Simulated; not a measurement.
**C₁₀H₁₂O₂Zr: a spread of methods and bases**

How do the results and run time of C₁₀H₁₂O₂Zr respond when the settings are drawn wide?

Method: the settings change from run to run; program: unnamed code, Gaussian basis.

1 further run of the same task is left out (for a known fault of the program).

## (1) The geometry

The geometry comes from an earlier relaxation with PBE0-D4 in a triple-zeta def2 set; it is a stationary point, not always the lowest conformer. Zr takes a core potential in def2 sets; no spin-orbit term is included.

SMILES `[OH][Zr]12345678([OH])([C@H]9[C@@H]1[C@@H]2[C@@H]3[C@H]94)[C@H]1[C@@H]5[C@@H]6[C@@H]7[C@H]18`, 25 atoms, charge 0, spin multiplicity 1.

Atoms are counted from 1 here; the program's logs count them from 0.

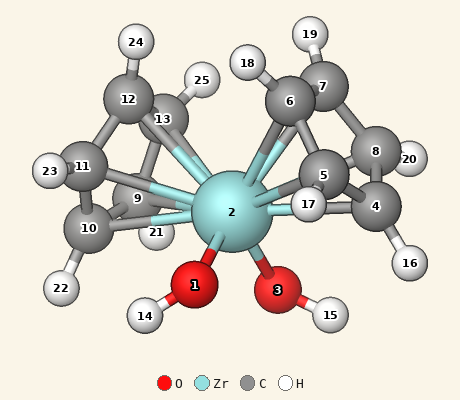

The geometry (oxygen red, zirconium light teal, carbon grey, hydrogen white); atoms are numbered from 1 in the order of the file.

## (2) B3LYP5/def2-SVPD

Set apart from the defaults: a point charge of 1.00 e beside it.

in.yaml

```yaml
crystal:
  periodic: [false, false, false]
  atoms:
    - {symbol: O, position_ang: [-0.728495, -0.201329, -2.232504]}
    - {symbol: Zr, position_ang: [0.040810, -0.341067, -0.400688]}
    - {symbol: O, position_ang: [1.002072, -2.084691, -0.452096]}
    - {symbol: C, position_ang: [-1.990009, -1.670748, 0.398511]}
    - {symbol: C, position_ang: [-2.494378, -0.433260, -0.039159]}
    - {symbol: C, position_ang: [-1.991367, 0.569560, 0.808954]}
    - {symbol: C, position_ang: [-1.193848, -0.057200, 1.799241]}
    - {symbol: C, position_ang: [-1.194158, -1.438837, 1.544334]}
    - {symbol: C, position_ang: [2.512490, 0.282157, -0.139151]}
    - {symbol: C, position_ang: [2.085904, 0.865543, -1.345366]}
    - {symbol: C, position_ang: [1.141972, 1.872023, -1.035364]}
    - {symbol: C, position_ang: [0.974368, 1.894068, 0.359346]}
    - {symbol: C, position_ang: [1.816222, 0.898574, 0.915946]}
    - {symbol: H, position_ang: [-0.220152, 0.052209, -3.002373]}
    - {symbol: H, position_ang: [0.564884, -2.932694, -0.380902]}
    - {symbol: H, position_ang: [-2.175541, -2.627644, -0.067310]}
    - {symbol: H, position_ang: [-3.089541, -0.272562, -0.924138]}
    - {symbol: H, position_ang: [-2.191065, 1.627883, 0.727224]}
    - {symbol: H, position_ang: [-0.679343, 0.438716, 2.608567]}
    - {symbol: H, position_ang: [-0.655557, -2.185860, 2.108361]}
    - {symbol: H, position_ang: [3.188371, -0.553313, -0.047324]}
    - {symbol: H, position_ang: [2.419086, 0.585147, -2.334043]}
    - {symbol: H, position_ang: [0.617827, 2.494798, -1.745084]}
    - {symbol: H, position_ang: [0.321500, 2.554763, 0.909712]}
    - {symbol: H, position_ang: [1.917950, 0.663764, 1.965316]}
basis:
  gaussian: {orbitals: def2-SVPD, point_charges: [{charge: 1.00, position_ang: [6.027, -0.257, 0.891]}]}
hamiltonian: {xc: {name: B3LYP5}}
output: {forces: true}
```

Run with:

```sh
dft run in.yaml --threads 11 --pin off --events-out ev --progress --plain --max-ram 110592MiB --backend cuda --devices 0, --max-vram 75GiB
```

Standard output:

```text
Functional definition: B3LYP5
  name "B3LYP5"
  cite "Stephens, Devlin, Chabalowski & Frisch, J. Phys. Chem. 98, 11623 (1994) doi:10.1021/j100096a001"
  cite "Becke, Phys. Rev. A 38, 3098 (1988) doi:10.1103/PhysRevA.38.3098"
  cite "Lee, Yang & Parr, Phys. Rev. B 37, 785 (1988) doi:10.1103/PhysRevB.37.785"
  cite "Vosko, Wilk & Nusair, Can. J. Phys. 58, 1200 (1980) doi:10.1139/p80-159"
  parameter a0 = 0.2
  parameter ax = 0.72
  parameter ac = 0.81
  exchange = (1 - a0 - ax)*slater_x + ax*b88_x + a0*exact_x
  correlation = (1 - ac)*vwn5_c + ac*lyp_c
3160 factors; their error is unknown
mean field evaluation 1: about -15896.6576 eV, gradient 1.1e2 eV
mean field evaluation 2: about -15771.2549 eV, gradient 2.5e2 eV
mean field evaluation 4: about -15924.7006 eV, gradient 1.7e1 eV
mean field evaluation 8: about -15925.3848 eV, gradient 4.3e-1 eV
mean field evaluation 16: about -15925.3123 eV, gradient 2.2e-3 eV
mean field -15925.31233524 eV, -585.2444337555 hartree, gradient 3.7e-5 eV, S^2 0.000000; 0 other end points of the search recorded, 0 dependent functions left out
the calculation of the forces begins
reference -15925.31275501 eV, -585.2444491820 hartree; 50, 50 occupied and 326, 326 virtual orbitals, 3160 factors
Total energy: -15925.31275501 eV, -585.2444491820 hartree
Atom 0 at    -0.728495    -0.201329    -2.232504 Å, force    -0.027043     0.013100     0.028533 eV/Å
Atom 1 at     0.040810    -0.341067    -0.400688 Å, force    -0.712632    -0.234372     0.063444 eV/Å
Atom 2 at     1.002072    -2.084691    -0.452096 Å, force     0.372401    -0.157377     0.008089 eV/Å
Atom 3 at    -1.990009    -1.670748     0.398511 Å, force    -0.043636    -0.250942    -0.109820 eV/Å
Atom 4 at    -2.494378    -0.433260    -0.039159 Å, force    -0.211352     0.035920    -0.191435 eV/Å
Atom 5 at    -1.991367     0.569560     0.808954 Å, force    -0.068423     0.291321    -0.011138 eV/Å
Atom 6 at    -1.193848    -0.057200     1.799241 Å, force     0.123863     0.130847     0.227577 eV/Å
Atom 7 at    -1.194158    -1.438837     1.544334 Å, force     0.108256    -0.219105     0.183423 eV/Å
Atom 8 at     2.512490     0.282157    -0.139151 Å, force     0.469528     0.164071     0.068019 eV/Å
Atom 9 at     2.085904     0.865543    -1.345366 Å, force     0.272586     0.144788    -0.452548 eV/Å
Atom 10 at     1.141972     1.872023    -1.035364 Å, force     0.115408     0.182528    -0.155848 eV/Å
Atom 11 at     0.974368     1.894068     0.359346 Å, force     0.049563     0.220751     0.190878 eV/Å
Atom 12 at     1.816222     0.898574     0.915946 Å, force     0.147153     0.193549     0.479291 eV/Å
Atom 13 at    -0.220152     0.052209    -3.002373 Å, force     0.015788     0.030706    -0.308433 eV/Å
Atom 14 at     0.564884    -2.932694    -0.380902 Å, force    -0.050214    -0.265370    -0.008012 eV/Å
Atom 15 at    -2.175541    -2.627644    -0.067310 Å, force    -0.081506    -0.251413    -0.106461 eV/Å
Atom 16 at    -3.089541    -0.272562    -0.924138 Å, force    -0.194724     0.038413    -0.210982 eV/Å
Atom 17 at    -2.191065     1.627883     0.727224 Å, force    -0.096430     0.274987    -0.002923 eV/Å
Atom 18 at    -0.679343     0.438716     2.608567 Å, force     0.091328     0.128478     0.248033 eV/Å
Atom 19 at    -0.655557    -2.185860     2.108361 Å, force     0.096028    -0.211273     0.176560 eV/Å
Atom 20 at     3.188371    -0.553313    -0.047324 Å, force     0.125521    -0.499045    -0.011200 eV/Å
Atom 21 at     2.419086     0.585147    -2.334043 Å, force     0.063809    -0.068749    -0.266985 eV/Å
Atom 22 at     0.617827     2.494798    -1.745084 Å, force    -0.124473     0.149806    -0.187367 eV/Å
Atom 23 at     0.321500     2.554763     0.909712 Å, force    -0.156539     0.153250     0.143119 eV/Å
Atom 24 at     1.917950     0.663764     1.965316 Å, force    -0.034133    -0.060780     0.297221 eV/Å
Dipole moment:    -0.731612     0.201863     0.079922 e Å
```

Run time: 2.5 s. Hardware: 1 × H100 with 11 threads of AMD EPYC 7R13, shared host; peak host memory 1.1 GiB.

Largest force 0.753 eV/Å, dipole 3.67 D.

## (3) B3LYP5/def2-mTZVPP

This run has atoms shaken by 0.15 Å.

in.yaml

```yaml
crystal:
  periodic: [false, false, false]
  atoms:
    - {symbol: O, position_ang: [-0.672700, -0.105209, -2.114506]}
    - {symbol: Zr, position_ang: [0.044844, -0.518253, -0.403933]}
    - {symbol: O, position_ang: [0.940563, -1.909286, -0.401452]}
    - {symbol: C, position_ang: [-1.882536, -1.653378, 0.232627]}
    - {symbol: C, position_ang: [-2.887764, -0.313580, -0.010852]}
    - {symbol: C, position_ang: [-1.885212, 0.403961, 0.813312]}
    - {symbol: C, position_ang: [-1.221209, 0.238232, 1.759612]}
    - {symbol: C, position_ang: [-1.354089, -1.609217, 1.833580]}
    - {symbol: C, position_ang: [2.568089, 0.035557, -0.319643]}
    - {symbol: C, position_ang: [2.013601, 0.485309, -1.248673]}
    - {symbol: C, position_ang: [1.275443, 1.916840, -1.008450]}
    - {symbol: C, position_ang: [1.079971, 1.806752, 0.223606]}
    - {symbol: C, position_ang: [1.884967, 0.597330, 0.932514]}
    - {symbol: H, position_ang: [-0.273341, -0.077783, -2.988347]}
    - {symbol: H, position_ang: [0.565220, -3.001839, -0.353677]}
    - {symbol: H, position_ang: [-2.064563, -2.649880, -0.181741]}
    - {symbol: H, position_ang: [-3.320925, -0.172915, -1.059068]}
    - {symbol: H, position_ang: [-2.233402, 1.585525, 0.596760]}
    - {symbol: H, position_ang: [-0.841405, 0.350196, 2.567811]}
    - {symbol: H, position_ang: [-0.457220, -2.228197, 1.681733]}
    - {symbol: H, position_ang: [3.116442, -0.171235, -0.072014]}
    - {symbol: H, position_ang: [2.403094, 0.491606, -2.476237]}
    - {symbol: H, position_ang: [0.684753, 2.321260, -1.490232]}
    - {symbol: H, position_ang: [0.232720, 2.404514, 1.269062]}
    - {symbol: H, position_ang: [1.540281, 0.638384, 1.971667]}
basis:
  gaussian: {orbitals: def2-mTZVPP}
hamiltonian: {xc: {name: B3LYP5}}
output: {forces: true}
```

Same command.

Standard output:

```text
Functional definition: B3LYP5
  name "B3LYP5"
  cite "Stephens, Devlin, Chabalowski & Frisch, J. Phys. Chem. 98, 11623 (1994) doi:10.1021/j100096a001"
  cite "Becke, Phys. Rev. A 38, 3098 (1988) doi:10.1103/PhysRevA.38.3098"
  cite "Lee, Yang & Parr, Phys. Rev. B 37, 785 (1988) doi:10.1103/PhysRevB.37.785"
  cite "Vosko, Wilk & Nusair, Can. J. Phys. 58, 1200 (1980) doi:10.1139/p80-159"
  parameter a0 = 0.2
  parameter ax = 0.72
  parameter ac = 0.81
  exchange = (1 - a0 - ax)*slater_x + ax*b88_x + a0*exact_x
  correlation = (1 - ac)*vwn5_c + ac*lyp_c
3145 factors; integrals over basis functions are off by at most 1.2e-3 eV
mean field evaluation 1: about -15868.2496 eV, gradient 1.4e2 eV
mean field evaluation 2: about -15746.6090 eV, gradient 2.5e2 eV
mean field evaluation 4: about -15904.1417 eV, gradient 3.9e1 eV
mean field evaluation 8: about -15907.9489 eV, gradient 1.2e0 eV
mean field evaluation 16: about -15908.4599 eV, gradient 1.6e-2 eV
mean field -15908.45990093 eV, -584.6251182179 hartree, gradient 5.7e-5 eV, S^2 0.000000; 0 other end points of the search recorded, 0 dependent functions left out
the calculation of the forces begins
reference -15908.46031873 eV, -584.6251335718 hartree; 50, 50 occupied and 281, 281 virtual orbitals, 3145 factors
Total energy: -15908.46031873 eV, -584.6251335718 hartree
Atom 0 at    -0.672700    -0.105209    -2.114506 Å, force    -0.984966     0.225125    -3.147205 eV/Å
Atom 1 at     0.044844    -0.518253    -0.403933 Å, force    -5.650577    12.210443     2.947281 eV/Å
Atom 2 at     0.940563    -1.909286    -0.401452 Å, force     4.859722   -18.129756    -0.137429 eV/Å
Atom 3 at    -1.882536    -1.653378     0.232627 Å, force    -4.640386    -0.093628     4.123645 eV/Å
Atom 4 at    -2.887764    -0.313580    -0.010852 Å, force     6.586278    -5.203513     0.210807 eV/Å
Atom 5 at    -1.885212     0.403961     0.813312 Å, force   -14.102030    10.868513   -12.870424 eV/Å
Atom 6 at    -1.221209     0.238232     1.759612 Å, force     3.644675   -10.742473     3.048042 eV/Å
Atom 7 at    -1.354089    -1.609217     1.833580 Å, force    -0.035143     2.318709    -6.868229 eV/Å
Atom 8 at     2.568089     0.035557    -0.319643 Å, force   -53.251038    20.208714    -9.652270 eV/Å
Atom 9 at     2.013601     0.485309    -1.248673 Å, force    -4.137385     9.610779   -18.790918 eV/Å
Atom 10 at     1.275443     1.916840    -1.008450 Å, force     9.537321    -9.559587     3.257076 eV/Å
Atom 11 at     1.079971     1.806752     0.223606 Å, force    -1.167041    -1.139336    13.076540 eV/Å
Atom 12 at     1.884967     0.597330     0.932514 Å, force    -3.554749     4.093593    -3.079087 eV/Å
Atom 13 at    -0.273341    -0.077783    -2.988347 Å, force    -0.099702     0.105745     0.038098 eV/Å
Atom 14 at     0.565220    -3.001839    -0.353677 Å, force     2.026703     4.695355    -0.202572 eV/Å
Atom 15 at    -2.064563    -2.649880    -0.181741 Å, force    -0.152612     0.087604    -0.078561 eV/Å
Atom 16 at    -3.320925    -0.172915    -1.059068 Å, force     0.845823     0.601391     1.891090 eV/Å
Atom 17 at    -2.233402     1.585525     0.596760 Å, force     1.168228    -1.803911     0.643010 eV/Å
Atom 18 at    -0.841405     0.350196     2.567811 Å, force     4.661023     3.267901     9.262925 eV/Å
Atom 19 at    -0.457220    -2.228197     1.681733 Å, force     0.259971    -0.027060     1.519009 eV/Å
Atom 20 at     3.116442    -0.171235    -0.072014 Å, force    60.283939   -25.765397    24.707317 eV/Å
Atom 21 at     2.403094     0.491606    -2.476237 Å, force    -0.875887    -0.633415     3.605423 eV/Å
Atom 22 at     0.684753     2.321260    -1.490232 Å, force    -9.471542     7.141202    -9.716533 eV/Å
Atom 23 at     0.232720     2.404514     1.269062 Å, force     2.572461    -1.186253    -3.839060 eV/Å
Atom 24 at     1.540281     0.638384     1.971667 Å, force     1.676913    -1.150747     0.052026 eV/Å
Dipole moment:     0.225325    -0.313547    -0.332366 e Å
```

It took 2.1 s on 1 × H100 with 11 threads of AMD EPYC 7R13, shared host; peak host memory 1 GiB.

Largest force 70.060 eV/Å, dipole 2.45 D.

## (4) PBEsol/def2-mTZVPP

Options: atoms shaken by 0.15 Å, a point charge of 0.50 e beside it.

in.yaml

```yaml
crystal:
  periodic: [false, false, false]
  atoms:
    - {symbol: O, position_ang: [-0.639708, -0.184114, -2.152368]}
    - {symbol: Zr, position_ang: [-0.168470, -0.444565, -0.279023]}
    - {symbol: O, position_ang: [0.932450, -2.210918, -0.461339]}
    - {symbol: C, position_ang: [-1.755942, -1.514200, 0.346120]}
    - {symbol: C, position_ang: [-2.408960, -0.411261, -0.221320]}
    - {symbol: C, position_ang: [-2.116229, 0.267840, 1.087608]}
    - {symbol: C, position_ang: [-1.253780, 0.111842, 1.654319]}
    - {symbol: C, position_ang: [-1.295488, -1.305299, 1.498545]}
    - {symbol: C, position_ang: [2.518014, 0.305285, -0.105073]}
    - {symbol: C, position_ang: [2.262579, 0.818100, -1.471021]}
    - {symbol: C, position_ang: [1.273412, 2.077022, -1.016265]}
    - {symbol: C, position_ang: [0.919041, 1.886732, 0.392731]}
    - {symbol: C, position_ang: [1.680377, 0.870887, 0.684741]}
    - {symbol: H, position_ang: [-0.185626, -0.020573, -3.015214]}
    - {symbol: H, position_ang: [0.613043, -2.862285, -0.601791]}
    - {symbol: H, position_ang: [-2.131018, -2.641433, 0.079225]}
    - {symbol: H, position_ang: [-3.388657, -0.025543, -1.137316]}
    - {symbol: H, position_ang: [-2.189490, 1.451320, 0.710844]}
    - {symbol: H, position_ang: [-0.430555, 0.417014, 2.708204]}
    - {symbol: H, position_ang: [-0.678549, -2.119006, 1.874545]}
    - {symbol: H, position_ang: [3.199886, -0.561903, -0.227038]}
    - {symbol: H, position_ang: [2.447000, 0.697989, -2.246809]}
    - {symbol: H, position_ang: [0.477579, 2.236318, -1.919830]}
    - {symbol: H, position_ang: [0.300673, 2.460522, 0.885183]}
    - {symbol: H, position_ang: [1.900425, 0.764617, 1.851200]}
basis:
  gaussian: {orbitals: def2-mTZVPP, point_charges: [{charge: 0.50, position_ang: [6.411, -0.438, 0.836]}]}
hamiltonian: {xc: {name: PBEsol}}
output: {forces: true}
```

The command is unchanged.

Standard output:

```text
Functional definition: PBEsol
  name "PBEsol"
  cite "Perdew et al., Phys. Rev. Lett. 100, 136406 (2008) doi:10.1103/PhysRevLett.100.136406"
  cite "Perdew, Burke & Ernzerhof, Phys. Rev. Lett. 77, 3865 (1996) doi:10.1103/PhysRevLett.77.3865"
  parent pbesol
  exchange = pbesol_x
  correlation = pbesol_c
3159 factors; their error is unknown
mean field evaluation 1: about -15788.2142 eV, gradient 1.7e2 eV
mean field evaluation 2: about -15455.0591 eV, gradient 3.8e2 eV
mean field evaluation 4: about -15823.5483 eV, gradient 1.1e2 eV
mean field evaluation 8: about -15847.9524 eV, gradient 2.8e0 eV
mean field evaluation 16: about -15847.9272 eV, gradient 1.0e-1 eV
mean field -15847.92717853 eV, -582.4005817003 hartree, gradient 4.5e-5 eV, S^2 0.000000; 0 other end points of the search recorded, 0 dependent functions left out
the calculation of the forces begins
reference -15847.92727234 eV, -582.4005851477 hartree; 50, 50 occupied and 281, 281 virtual orbitals, 3159 factors
Total energy: -15847.92727234 eV, -582.4005851477 hartree
Atom 0 at    -0.639708    -0.184114    -2.152368 Å, force    -0.417589     0.011278    -1.777500 eV/Å
Atom 1 at    -0.168470    -0.444565    -0.279023 Å, force     9.246098     3.232047    -4.673011 eV/Å
Atom 2 at     0.932450    -2.210918    -0.461339 Å, force    11.083887    25.376460     5.508948 eV/Å
Atom 3 at    -1.755942    -1.514200     0.346120 Å, force   -10.744462   -11.343975    -7.097033 eV/Å
Atom 4 at    -2.408960    -0.411261    -0.221320 Å, force    -4.387879     1.765945     1.084311 eV/Å
Atom 5 at    -2.116229     0.267840     1.087608 Å, force   -33.619832    18.895378   -27.828782 eV/Å
Atom 6 at    -1.253780     0.111842     1.654319 Å, force    33.827721    -8.999700    29.182703 eV/Å
Atom 7 at    -1.295488    -1.305299     1.498545 Å, force     5.987788    -3.275177     6.945561 eV/Å
Atom 8 at     2.518014     0.305285    -0.105073 Å, force     4.062480    -3.096694    -9.536306 eV/Å
Atom 9 at     2.262579     0.818100    -1.471021 Å, force    -8.637053     7.996533    27.427030 eV/Å
Atom 10 at     1.273412     2.077022    -1.016265 Å, force    -1.292924    -3.686576    -4.055482 eV/Å
Atom 11 at     0.919041     1.886732     0.392731 Å, force     0.987122     0.855291    -8.271177 eV/Å
Atom 12 at     1.680377     0.870887     0.684741 Å, force     0.885828    -2.257759    12.539621 eV/Å
Atom 13 at    -0.185626    -0.020573    -3.015214 Å, force    -0.260048    -0.168823     1.070532 eV/Å
Atom 14 at     0.613043    -2.862285    -0.601791 Å, force   -11.857460   -24.447288    -5.168502 eV/Å
Atom 15 at    -2.131018    -2.641433     0.079225 Å, force     1.635976     2.230203     0.004023 eV/Å
Atom 16 at    -3.388657    -0.025543    -1.137316 Å, force     3.644520    -1.683044     3.131915 eV/Å
Atom 17 at    -2.189490     1.451320     0.710844 Å, force    -1.057563    -1.032131     1.203949 eV/Å
Atom 18 at    -0.430555     0.417014     2.708204 Å, force    -2.875413     0.100034    -3.182894 eV/Å
Atom 19 at    -0.678549    -2.119006     1.874545 Å, force     0.402817    -0.015292     0.950934 eV/Å
Atom 20 at     3.199886    -0.561903    -0.227038 Å, force    -0.453448     0.122721     1.656697 eV/Å
Atom 21 at     2.447000     0.697989    -2.246809 Å, force     5.909467    -3.975037   -22.680871 eV/Å
Atom 22 at     0.477579     2.236318    -1.919830 Å, force     1.719377     0.762573     2.134315 eV/Å
Atom 23 at     0.300673     2.460522     0.885183 Å, force    -3.233714     3.007514     3.070118 eV/Å
Atom 24 at     1.900425     0.764617     1.851200 Å, force    -0.501913    -0.400612    -1.623238 eV/Å
Dipole moment:    -0.904065    -0.212208     0.255200 e Å
```

Run time: 2 s. Hardware: 1 × H100 with 11 threads of AMD EPYC 7R13, shared host; peak host memory 0.94 GiB.

Largest force 47.558 eV/Å, dipole 4.63 D.

## (5) wB97X-V/def2-mTZVP

This run has finite nuclei.

in.yaml

```yaml
crystal:
  periodic: [false, false, false]
  atoms:
    - {symbol: O, position_ang: [-0.728495, -0.201329, -2.232504]}
    - {symbol: Zr, position_ang: [0.040810, -0.341067, -0.400688]}
    - {symbol: O, position_ang: [1.002072, -2.084691, -0.452096]}
    - {symbol: C, position_ang: [-1.990009, -1.670748, 0.398511]}
    - {symbol: C, position_ang: [-2.494378, -0.433260, -0.039159]}
    - {symbol: C, position_ang: [-1.991367, 0.569560, 0.808954]}
    - {symbol: C, position_ang: [-1.193848, -0.057200, 1.799241]}
    - {symbol: C, position_ang: [-1.194158, -1.438837, 1.544334]}
    - {symbol: C, position_ang: [2.512490, 0.282157, -0.139151]}
    - {symbol: C, position_ang: [2.085904, 0.865543, -1.345366]}
    - {symbol: C, position_ang: [1.141972, 1.872023, -1.035364]}
    - {symbol: C, position_ang: [0.974368, 1.894068, 0.359346]}
    - {symbol: C, position_ang: [1.816222, 0.898574, 0.915946]}
    - {symbol: H, position_ang: [-0.220152, 0.052209, -3.002373]}
    - {symbol: H, position_ang: [0.564884, -2.932694, -0.380902]}
    - {symbol: H, position_ang: [-2.175541, -2.627644, -0.067310]}
    - {symbol: H, position_ang: [-3.089541, -0.272562, -0.924138]}
    - {symbol: H, position_ang: [-2.191065, 1.627883, 0.727224]}
    - {symbol: H, position_ang: [-0.679343, 0.438716, 2.608567]}
    - {symbol: H, position_ang: [-0.655557, -2.185860, 2.108361]}
    - {symbol: H, position_ang: [3.188371, -0.553313, -0.047324]}
    - {symbol: H, position_ang: [2.419086, 0.585147, -2.334043]}
    - {symbol: H, position_ang: [0.617827, 2.494798, -1.745084]}
    - {symbol: H, position_ang: [0.321500, 2.554763, 0.909712]}
    - {symbol: H, position_ang: [1.917950, 0.663764, 1.965316]}
basis:
  gaussian: {orbitals: def2-mTZVP, nuclear_model: gaussian}
hamiltonian: {xc: {name: wB97X-V}}
```

Launched as before.

Standard output:

```text
Functional definition: wB97X-V
  name "wB97X-V"
  cite "Mardirossian & Head-Gordon, Phys. Chem. Chem. Phys. 16, 9904 (2014) doi:10.1039/C3CP54374A"
  cite "Becke, J. Chem. Phys. 107, 8554 (1997) doi:10.1063/1.475007"
  cite "Vydrov & Van Voorhis, J. Chem. Phys. 133, 244103 (2010) doi:10.1063/1.3521275"
  parameter omega = 0.3/bohr
  parameter cx = 0.167
  parameter cx1 = 0.603
  parameter cx2 = 1.194
  parameter css0 = 0.556
  parameter css1 = -0.257
  parameter cos0 = 1.219
  parameter cos1 = -1.850
  parameter b = 6.0
  parameter c = 0.01
  exchange = spin_sum(e_x_unif_sr(omega)*poly(b97_u_x, 1 - cx, cx1, cx2)) + cx*exact_x_sr(omega) + exact_x_lr(omega)
  correlation = spin_sum(e_c_pw_same_spin*poly(b97_u_same, css0, css1))
      + integral(e_c_pw_opposite_spin*poly(b97_u_opposite, cos0, cos1)) + vv10(b, c)
3024 factors; their error is unknown
810 factors; integrals over basis functions are off by at most 7.5e-6 eV
mean field evaluation 1: about -15925.5984 eV, gradient 9.6e1 eV
mean field evaluation 2: about -15922.5859 eV, gradient 1.1e2 eV
mean field evaluation 4: about -15943.9135 eV, gradient 4.6e0 eV
mean field evaluation 8: about -15943.9709 eV, gradient 7.9e-2 eV
mean field evaluation 16: about -15943.9228 eV, gradient 2.1e-4 eV
mean field -15943.92280898 eV, -585.9283560510 hartree, gradient 3.7e-5 eV, S^2 0.000000; 0 other end points of the search recorded, 0 dependent functions left out
reference -15943.92280511 eV, -585.9283559089 hartree; 50, 50 occupied and 257, 257 virtual orbitals, 3024 factors
Total energy: -15943.92280511 eV, -585.9283559089 hartree
```

It took 2.4 s on 1 × H100 with 11 threads of AMD EPYC 7R13, shared host; peak host memory 1.1 GiB.

(Part 1 of 2 ends here.)
